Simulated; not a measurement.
# Field-gradient calculation, with input and output: Li6WO6

- system: Li6WO6 (R-3, 13 atoms in the cell)
- method: DFT, r2SCAN, plane-wave PAW, default files, scalar-relativistic, frozen cores, no spin polarisation

It belongs to a series of runs on one base structure; here: functional r2SCAN at the relaxed positions. Figures and captions count atoms from 1; the log counts them from 0 in places.

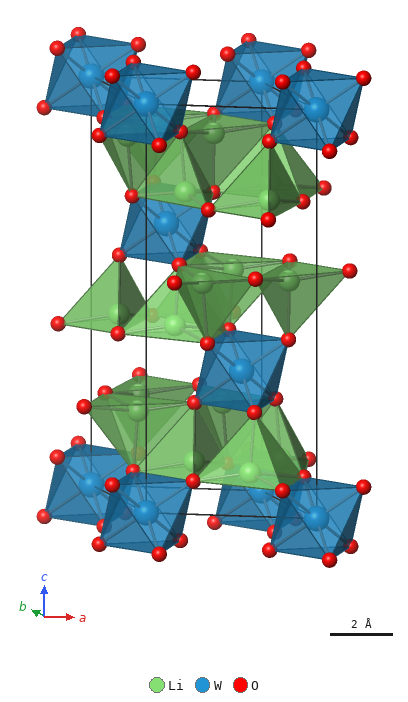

The input geometry (polyhedral view of the cell 3 times as large as that of the calculation, set on its symmetry axes, seen slightly off an axis; polyhedra are completed across the faces of the cell).

## Key numbers

```json
{"quantity": "outcome", "value": "converged"}
{"quantity": "space group (tolerance 0.01 Å)", "value": "R-3 (148)"}
{"quantity": "electrons treated", "value": "68"}
{"quantity": "free energy", "value": "−15053.1515 eV"}
{"quantity": "Fermi energy", "value": "6.049 eV"}
{"quantity": "gap on the k-point mesh", "value": "3.76 eV"}
{"quantity": "pressure", "value": "−0.95 GPa"}
{"quantity": "field gradient V_zz (10²¹ V/m²)", "value": "Li −0.19, Li −0.19, Li −0.19, Li −0.19, Li −0.19, Li −0.19, W 1.35, O −1.27 (the first 8 of 13 sites)"}
{"quantity": "largest force (length of the vector), held atoms and coordinates included", "value": "0.383 eV/Å"}
{"quantity": "hardware", "value": "1 thread of Intel Xeon (Sapphire Rapids), 64 GiB of memory available, shared host"}
{"quantity": "wall time", "value": "15 s"}
{"quantity": "peak memory", "value": "0.89 GiB"}
```

The program warns: the field gradients leave out spin–orbit coupling. Spin–orbit coupling is left out, which matters for W.

## Input file
```yaml
crystal:
  lattice:
    - [2.8387384875, 1.6389464299, 4.5149881248]
    - [-2.8387384875, 1.6389464299, 4.5149881248]
    - [0.0, -3.2778928598, 4.5149881248]
  atoms:
    - { symbol: Li, position: [0.914511228, 0.2800582888, 0.4903316577] }
    - { symbol: Li, position: [0.5096683423, 0.085488772, 0.7199417112] }
    - { symbol: Li, position: [0.7199417112, 0.5096683423, 0.085488772] }
    - { symbol: Li, position: [0.2800582888, 0.4903316577, 0.914511228] }
    - { symbol: Li, position: [0.4903316577, 0.914511228, 0.2800582888] }
    - { symbol: Li, position: [0.085488772, 0.7199417112, 0.5096683423] }
    - { symbol: W, position: [0.0, 0.0, 0.0] }
    - { symbol: O, position: [0.7951842732, 0.0990873875, 0.3523144075] }
    - { symbol: O, position: [0.6476855925, 0.2048157268, 0.9009126125] }
    - { symbol: O, position: [0.9009126125, 0.6476855925, 0.2048157268] }
    - { symbol: O, position: [0.0990873875, 0.3523144075, 0.7951842732] }
    - { symbol: O, position: [0.3523144075, 0.7951842732, 0.0990873875] }
    - { symbol: O, position: [0.2048157268, 0.9009126125, 0.6476855925] }
kpoints:
  mp_grid: { grid: [5, 5, 5] }
scf:
  occupations: { method: fermi_dirac, width: 0.02 }
hamiltonian:
  xc: r2scan
  pseudopotentials: { kind: paw, frozen_core: stored }
output:
  forces: true
  stress: true
  populations: true
  efg: { quadrupole_moments_barn: { Li: -0.0401, O: -0.02558 } }
```

Launch command:
```bash
dft run input.yaml --threads 1 --pin off --max-ram 3072MiB --backend cpu --events-out ev --progress --plain --runs-dir out
```

## The program's output
```
W: output.efg is read without spin–orbit coupling, which moves field gradients at and beside such atoms by some per cent and up to a factor of two; PAW files take it under magnetization.noncollinear and magnetization.spin_orbit
Engine: dft, x86_64-unknown-linux-gnu
Pseudopotentials: kind: paw
Pseudopotential: Li, paw, valence charge 3, recommended cutoff 500 eV (meta_gga), Li.paw
Pseudopotential: W, paw, valence charge 14, recommended cutoff 500 eV (meta_gga), W.paw
Pseudopotential: O, paw, valence charge 6, recommended cutoff 500 eV (meta_gga), O.paw
Functional definition: r2SCAN
  parameter k0 = 0.174
  parameter k1 = 0.065
  parameter a1 = 4.9479
  exchange = r2scan_x(k0 = k0, k1 = k1, a1 = a1)
  correlation = r2scan_c
Crystal: 13 atoms, lattice volume = 126.037 Å³
Basis set: ecut = 500 eV, 3209 PW (Γ), exchange–correlation on 180×180×180 points (64 copies of the dense FFT grid, shifted against one another)
Bands: 47, of which v1, the nominal top of the filled ones, is band 34 counted from 1 (33 counted from 0)
Symmetry: 6 space group operations
Space group: R-3 (ITA 148), of the structure as read, at distance tolerance 5.0e-5 Å
k-points: 23 of 125
Non-local potential: Li, projectors of the file, l = 0: 3, l = 1: 2, l = 2: 1
Non-local potential: W, projectors of the file, l = 0: 3, l = 1: 2, l = 2: 2, l = 3: 1
Non-local potential: O, projectors of the file, l = 0: 2, l = 1: 2, l = 2: 1
PAW form: soft (Blöchl's): semilocal exchange-correlation on the pseudo side does not see the compensation charge
PAW frozen core: W, as the file was generated: the input asks for it (`frozen_core: stored`)
PAW frozen core: O, as the file was generated: the input asks for it (`frozen_core: stored`)
PAW one-centre angular grid: Li, 302 points (default); XC on 327 of its mesh's 2665 points in the sphere
PAW one-centre angular grid: W, 590 points (default); XC on 160 Gauss nodes
PAW one-centre angular grid: O, 302 points (default); XC on 160 Gauss nodes
Initial density: superposition of atomic densities (neutral atoms: chi_scale 0, normalization atom), corrected by the library's trained network
Initial wavefunctions: pseudopotential atomic-orbital guess
Functional: x = r2scan, c = r2scan; τ floored in thin density (d = 2e-4 eV/Å³)
SCF iter   1: F=—  HF=-15052.853977 eV  |F-HF|=—  |Δ(HF+E_count)|=         —  Δρ=8.36e-3  dr2=1.04e-1  dr2_τ=4.98e-1  ethr=1.77e-3  ⟨swp⟩=6.3  Hψ=4403  notcnv=0  defer=28
preconditioner: auto → Resta (q_TF=auto, 2.462 Å⁻¹)  ε∞=3.4  [insulator: Δε(μ)=3.907 eV  Ē_g=14.944 eV  σ=0.020 eV  W_gap=1.00  n_scr=26 (ndim 8)  ℏωp=22.9 eV  f_vac=0.071  D(μ)=0.00/eV (n_scr^D=0)  ε∞_Penn≈3.4]
SCF iter   2: F=—  HF=-15053.149960 eV  |F-HF|=—  |Δ(HF+E_count)|=   2.96e-1  Δρ=4.70e-3  dr2=1.06e-2  dr2_τ=7.09e-3  ethr=1.53e-4  ⟨swp⟩=3.0  Hψ=2110  notcnv=0  defer=145
SCF iter   3: F=—  HF=-15053.151405 eV  |F-HF|=—  |Δ(HF+E_count)|=   1.44e-3  Δρ=2.27e-3  dr2=4.11e-3  dr2_τ=3.30e-4  ethr=1.55e-5  ⟨swp⟩=2.3  Hψ=1527  notcnv=0  defer=145
SCF iter   4: F=—  HF=-15053.151427 eV  |F-HF|=—  |Δ(HF+E_count)|=   2.22e-5  Δρ=3.98e-4  dr2=1.61e-4  dr2_τ=1.65e-5  ethr=6.04e-6  ⟨swp⟩=2.3  Hψ=1588  notcnv=0  defer=145
SCF iter   5: F=—  HF=-15053.151430 eV  |F-HF|=—  |Δ(HF+E_count)|=   3.02e-6  Δρ=7.87e-5  dr2=7.52e-6  dr2_τ=8.65e-7  ethr=2.37e-7  ⟨swp⟩=2.1  Hψ=1372  notcnv=0  defer=145
SCF iter   6: F=—  HF=-15053.151544 eV  |F-HF|=—  |Δ(HF+E_count)|=   1.13e-4  Δρ=1.41e-5  dr2=3.74e-7  dr2_τ=2.08e-8  ethr=1.11e-8  ⟨swp⟩=2.6  Hψ=1559  notcnv=0  defer=145
SCF iter   7: F=-15053.151544 eV  HF=-15053.151544 eV  |F-HF|=4.26e-10  |Δ(HF+E_count)|=   1.89e-7  Δρ=3.11e-6  dr2=1.78e-8  dr2_τ=8.98e-10  ethr=1.47e-10  ⟨swp⟩=12.0  Hψ=5129  notcnv=0
SCF 1 converged in 7 iterations: F = -15053.151544 eV  dr2 = 1.78e-8
  greatest PAW one-centre occupation: 0.999 electrons in one spin orbital (limit 2), on the Li atom at site 5 (counted from 0), in its partial waves of l = 0
```

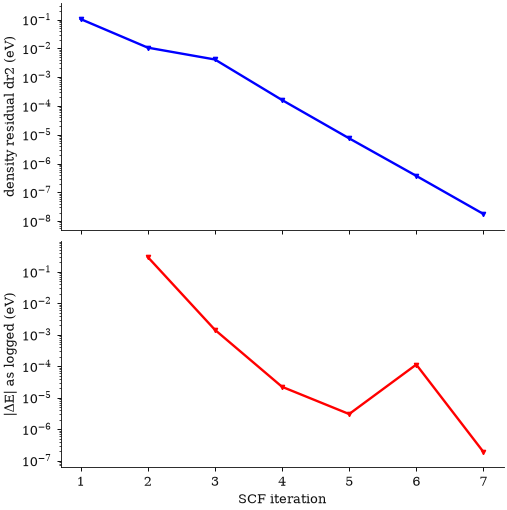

Convergence of the self-consistent field: density residual dr2 and size of the energy change against the SCF iteration. The residual falls at every step.

```
SCF converged after 7 iterations
Free energy (F): -15053.151544 eV
Harris-Foulkes:  -15053.151544 eV  (|F-HF|=4.26e-10)
Internal energy: -15053.151544 eV  (E = F + TS)
E sigma→0 (E₀):  -15053.151544 eV
Fermi energy:    6.049426 eV
--- Per-component energies (eV) ---
  E_band       = -911.585185
  E_kinetic    = 1648.598324
  E_local      = -4569.065374  (includes V_loc(G=0)·N_el)
  E_nonlocal   = 82.182758
  E_hartree    = 1653.607278
  E_xc         = -757.854815
  E_vxc        = -992.926961  (∫ρ·V_xc dr)
  E_paw        = -9682.995233  (= ΣΔE_a)
  E_vpaw       = -448.859676  (= ΣTr[D̂ρ^β])
  E_aug_tail   = 0.005621  (compensation charges beyond the density's cutoff)
  E_vtau       = 61.268926  (kinetic-family band-sum trace: ∫τ·v_τ [+ j·A + Jᵃ·Aᵃ] dr)
  E_ewald      = -3427.630103
  E_smearing   = -0.000000  (= −TS)
  E_closure    = 0.000000  (closes the sum)
  Σ components = -15053.151544   (vs F -15053.151544, Δ=0.00e0)
--- Forces (eV/Å), atoms counted from 1 ---
  atom   1  Li    -0.00648555     0.00213228     0.00233602
  atom   2  Li    -0.00139616     0.00668279    -0.00233602
  atom   3  Li    -0.00508938    -0.00455051    -0.00233602
  atom   4  Li     0.00508938     0.00455051     0.00233602
  atom   5  Li     0.00139616    -0.00668279     0.00233602
  atom   6  Li     0.00648555    -0.00213228    -0.00233602
  atom   7  W      0.00000000     0.00000000     0.00000000
  atom   8  O      0.17766399     0.28371922    -0.18631242
  atom   9  O      0.33454005    -0.01200191     0.18631242
  atom  10  O     -0.15687606     0.29572114     0.18631242
  atom  11  O      0.15687606    -0.29572114    -0.18631242
  atom  12  O     -0.33454005     0.01200191    -0.18631242
  atom  13  O     -0.17766399    -0.28371922     0.18631242
  max |Σ_I F_I| component: 1.67e-16 eV/Å
--- Stress (GPa, compression-positive) ---
       -1.015079       0.000058      -0.000000
       -0.000058      -1.015079       0.000000
       -0.000000      -0.000000      -0.827299
  P = ⅓ Tr σ = -0.9525 GPa (-9.525 kbar)
--- PAW observables at the nuclei: V_zz in 10²¹ V/m², potentials from the cell's mean, atoms counted from 1 ---
  atom   1  Li V_zz =    -0.191616   η = 0.4807   by run symmetry: allowed   C_q = +0.1858 MHz
            electrostatic potential = -169.979072 V   contact ρ = none
  atom   2  Li V_zz =    -0.191616   η = 0.4807   by run symmetry: allowed   C_q = +0.1858 MHz
            electrostatic potential = -169.979072 V   contact ρ = none
  atom   3  Li V_zz =    -0.191616   η = 0.4807   by run symmetry: allowed   C_q = +0.1858 MHz
            electrostatic potential = -169.979072 V   contact ρ = none
  atom   4  Li V_zz =    -0.191616   η = 0.4807   by run symmetry: allowed   C_q = +0.1858 MHz
            electrostatic potential = -169.979072 V   contact ρ = none
  atom   5  Li V_zz =    -0.191616   η = 0.4807   by run symmetry: allowed   C_q = +0.1858 MHz
            electrostatic potential = -169.979072 V   contact ρ = none
  atom   6  Li V_zz =    -0.191616   η = 0.4807   by run symmetry: allowed   C_q = +0.1858 MHz
            electrostatic potential = -169.979072 V   contact ρ = none
  atom   7  W  V_zz =    +1.353481   η = 0.0000   by run symmetry: allowed
            electrostatic potential = -14797.497824 V   contact ρ = none
  atom   8  O  V_zz =    -1.266005   η = 0.8266   by run symmetry: allowed   C_q = +0.7831 MHz
            electrostatic potential = -621.547023 V   contact ρ = none
  atom   9  O  V_zz =    -1.266005   η = 0.8266   by run symmetry: allowed   C_q = +0.7831 MHz
            electrostatic potential = -621.547023 V   contact ρ = none
  atom  10  O  V_zz =    -1.266005   η = 0.8266   by run symmetry: allowed   C_q = +0.7831 MHz
            electrostatic potential = -621.547023 V   contact ρ = none
  atom  11  O  V_zz =    -1.266005   η = 0.8266   by run symmetry: allowed   C_q = +0.7831 MHz
            electrostatic potential = -621.547023 V   contact ρ = none
  atom  12  O  V_zz =    -1.266005   η = 0.8266   by run symmetry: allowed   C_q = +0.7831 MHz
            electrostatic potential = -621.547023 V   contact ρ = none
  atom  13  O  V_zz =    -1.266005   η = 0.8266   by run symmetry: allowed   C_q = +0.7831 MHz
            electrostatic potential = -621.547023 V   contact ρ = none
--- Band table (eV; the first three rows and the last of 23) ---
  k-point 0: bands = ["-71.8574", "-39.7724", "-39.7255", "-39.7255", "-39.7093", "-39.7093", "-39.6973", "-35.3743", "-35.3743", "-35.3738", "-13.7681", "-13.1770", "-13.1770", "-12.4611", "-12.4611", "-12.2958", "-0.3308", "-0.0511", "-0.0511", "0.2952", "0.4392", "0.4392", "1.6196", "1.9607", "1.9607", "2.5857", "2.9903", "3.5861", "3.5861", "3.7481", "3.7481", "3.8418", "3.8418", "4.1879", "7.9729", "8.3005", "8.3005", "10.7103", "13.1038", "13.3182", "13.5692", "13.5692", "16.3350", "16.3387", "16.5999", "16.5999", "16.6557"]
  k-point 1: bands = ["-71.8574", "-39.7687", "-39.7311", "-39.7276", "-39.7091", "-39.7066", "-39.6960", "-35.3742", "-35.3741", "-35.3738", "-13.7401", "-13.1806", "-13.1423", "-12.5013", "-12.4569", "-12.3361", "-0.2166", "-0.0684", "0.0468", "0.2963", "0.3897", "0.4369", "1.6747", "1.8199", "2.1187", "2.7079", "3.1295", "3.3101", "3.3686", "3.5527", "3.6817", "3.9080", "4.0012", "4.1002", "8.1330", "8.1814", "8.3567", "11.0475", "12.6994", "13.0783", "13.5244", "13.7408", "15.5681", "15.9259", "16.3245", "16.6723", "17.1911"]
  k-point 2: bands = ["-71.8574", "-39.7590", "-39.7434", "-39.7303", "-39.7091", "-39.7033", "-39.6945", "-35.3742", "-35.3739", "-35.3735", "-13.6926", "-13.1847", "-13.0652", "-12.6054", "-12.4695", "-12.3674", "-0.1524", "-0.0956", "0.1429", "0.2345", "0.6007", "0.6943", "1.4561", "1.7597", "2.2504", "2.6836", "2.7094", "3.1917", "3.4613", "3.5413", "3.7022", "3.9152", "3.9801", "4.0579", "7.9443", "8.2719", "8.5008", "11.7314", "12.2704", "12.6531", "13.4694", "13.8058", "15.0825", "15.5183", "16.0814", "16.8323", "17.6992"]
  k-point 22: bands = ["-71.8574", "-39.7656", "-39.7326", "-39.7295", "-39.7087", "-39.7050", "-39.6983", "-35.3741", "-35.3740", "-35.3733", "-13.5528", "-13.1203", "-13.1067", "-12.6146", "-12.5256", "-12.5109", "-0.0789", "0.0106", "0.1078", "0.4219", "0.5100", "0.8892", "1.8827", "2.0742", "2.1150", "2.5851", "2.6542", "2.8895", "2.9723", "3.3952", "3.5088", "3.6563", "3.9579", "3.9832", "8.3145", "8.4299", "8.5098", "12.3396", "12.4930", "12.8326", "13.6586", "13.9435", "14.2564", "15.8263", "16.5656", "17.1535", "17.5671"]
--- Löwdin populations: 13 sites ---
  site symbol       q [e]
     0     Li      2.2390
     1     Li      2.2390
     2     Li      2.2390
     3     Li      2.2390
     4     Li      2.2390
     5     Li      2.2390
     6      W     12.1793
     7      O      6.9757
     8      O      6.9757
     9      O      6.9757
    10      O      6.9757
    11      O      6.9757
    12      O      6.9757
  spilling = 0.007831 (of n_electrons = 68.000000)
```

## File populations.tsv
```
# site	symbol	l	j	q
# orbitals = lowdin
# n_electrons = 68.000000
# spilling = 0.007831
0	Li	0_1S	-	1.942615
0	Li	0_2S	-	0.296397
1	Li	0_1S	-	1.942615
1	Li	0_2S	-	0.296397
2	Li	0_1S	-	1.942615
2	Li	0_2S	-	0.296397
3	Li	0_1S	-	1.942615
3	Li	0_2S	-	0.296397
4	Li	0_1S	-	1.942615
4	Li	0_2S	-	0.296397
5	Li	0_1S	-	1.942615
5	Li	0_2S	-	0.296397
6	W	0_5S	-	1.937537
6	W	0_6S	-	0.482702
6	W	1_5P	-	5.986503
6	W	2_5D	-	3.772588
7	O	0_2S	-	1.782115
7	O	1_2P	-	5.193571
8	O	0_2S	-	1.782115
8	O	1_2P	-	5.193571
9	O	0_2S	-	1.782115
9	O	1_2P	-	5.193571
10	O	0_2S	-	1.782115
10	O	1_2P	-	5.193571
11	O	0_2S	-	1.782115
11	O	1_2P	-	5.193571
12	O	0_2S	-	1.782115
12	O	1_2P	-	5.193571
```

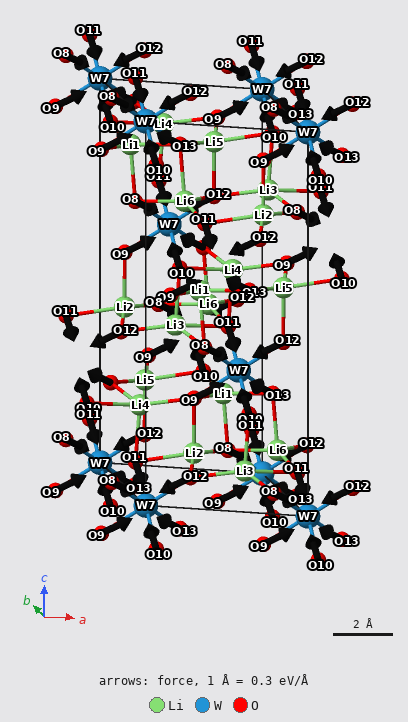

Forces on the atoms as black arrows (ball-and-stick view of the cell 3 times as large as that of the calculation, set on its symmetry axes, seen slightly off an axis; bonded neighbours outside the cell are drawn too; atoms are numbered from 1 in the order of the input); the smallest are left out. The largest act on all 6 O atoms (0.38 eV/Å). The geometry is not a stationary point of this energy.

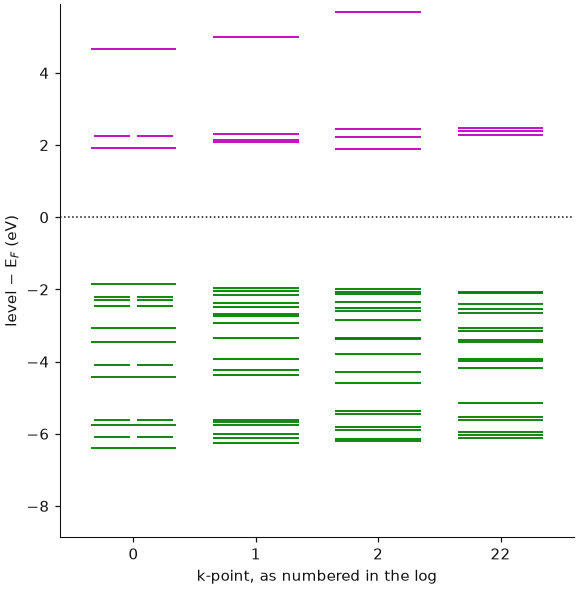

Kohn–Sham levels near the Fermi level (dotted) at the few k-points that the log prints; levels within 0.02 eV of each other stand side by side. Among these points the highest filled and lowest empty levels are 3.76 eV apart, which is the gap on the mesh.
